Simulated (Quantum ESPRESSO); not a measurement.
# Neighbours in TmCo₂, shell by shell

TmCo₂, cubic, space group Fd3̄m (No. 227), with a = 6.927 Å. The picture shows the structure after relaxing cell and atoms with LDA+U in Quantum ESPRESSO.

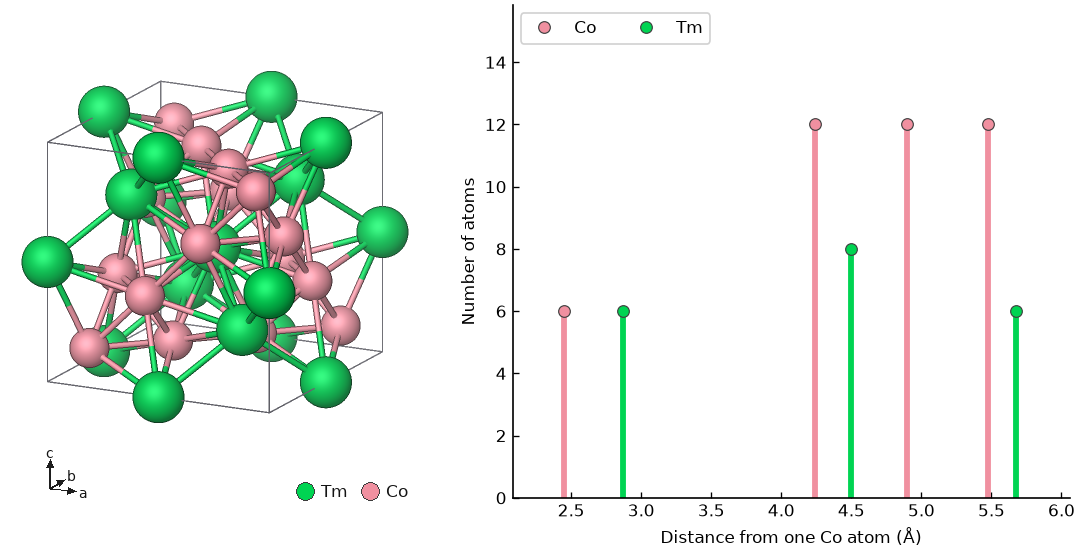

Counting outward from one Co, the atoms come in shells: 6 Co at 2.45 Å, 6 Tm at 2.87 Å, 12 Co at 4.24 Å and 8 Tm at 4.50 Å. A pair distribution function has its peaks at these distances, each broadened by the atoms' motion. The nearest atoms are Co themselves.

```
distance (Å)  element  atoms
       2.449       Co      6
       2.872       Tm      6
       4.242       Co     12
       4.499       Tm      8
       4.898       Co     12
       5.476       Co     12
       5.678       Tm      6
```

The run (Quantum ESPRESSO's pw.x, cell relaxation, LDA+U, spin-polarised, TmCo2, 6 atoms, k-mesh 6×6×6, cutoff 1306.1 eV) took 13 min on 4 MPI ranks of Arm Neoverse V1, shared host.

[This study's Quantum ESPRESSO runs used version 7.5.]
